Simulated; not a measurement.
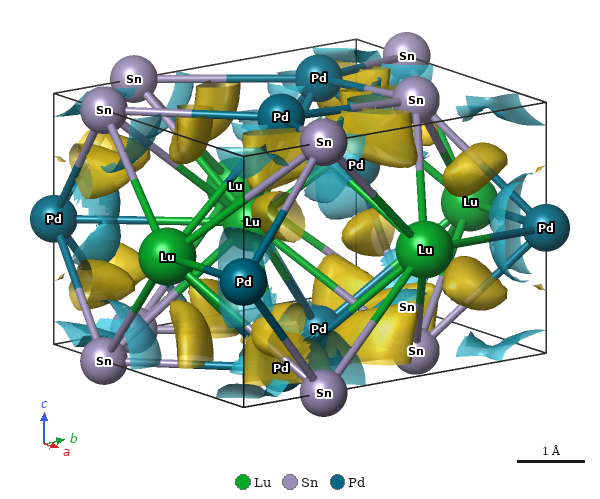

LuSnPd. Density of the crystal less the densities of its Sn sublattice and of the rest (Lu and Pd), each computed alone with the atoms in place (the rest without spin, the Sn sublattice without): yellow surfaces at +0.03 and cyan ones at −0.03 e/Å³, in the conventional cell seen slightly off an axis (the regions close to the nuclei are left out). Cores are masked to 1.0 Å (Lu), 0.9 Å (Sn) and 0.9 Å (Pd).

Space group P-62m; the calculation finds a residual pressure of about 3 GPa at this fixed cell. The cell comes from a database of computed structures, not from a measurement.

Theory: DFT PBE, scalar-relativistic, plane waves, PAW.

Core electrons are frozen (PAW), so the fields are smoothed inside the atomic spheres.

Which way does charge flow, and where does it go?

Over the whole cell, outside the masked cores, the largest gain, 0.06 e/Å³, lies 1.4 Å from a tin nucleus and 1.4 Å from a palladium one, and the largest loss lies at the edge of the masked core of Pd.
- About 0.4 e is rearranged for each Sn atom.
- By Bader's partition Sn carries −0.23 e, so little net charge passes. Among metals such charges hang on how the charge between the atoms is shared out.

How much energy binds the Sn sublattice to the rest, with both frozen?

E(crystal) − E(Sn sublattice) − E(rest) is −3.3 eV for each Sn atom (negative: bound). The references are the frozen sublattices, not the elements, so this isn't a formation energy. A moment in a sublattice run without spin would make it less negative.

Run times: 3 timed runs behind this (inputs of 3 to 9 atoms) took 22 s to 2.8 min of wall time each, on 2 threads of Arm Neoverse N1. Launch command: `dft run input.yaml --threads 2 --pin off --max-ram 4096MiB --backend cpu --events-out ev --progress --plain --runs-dir out`. The hosts were shared, and the program was a development build.
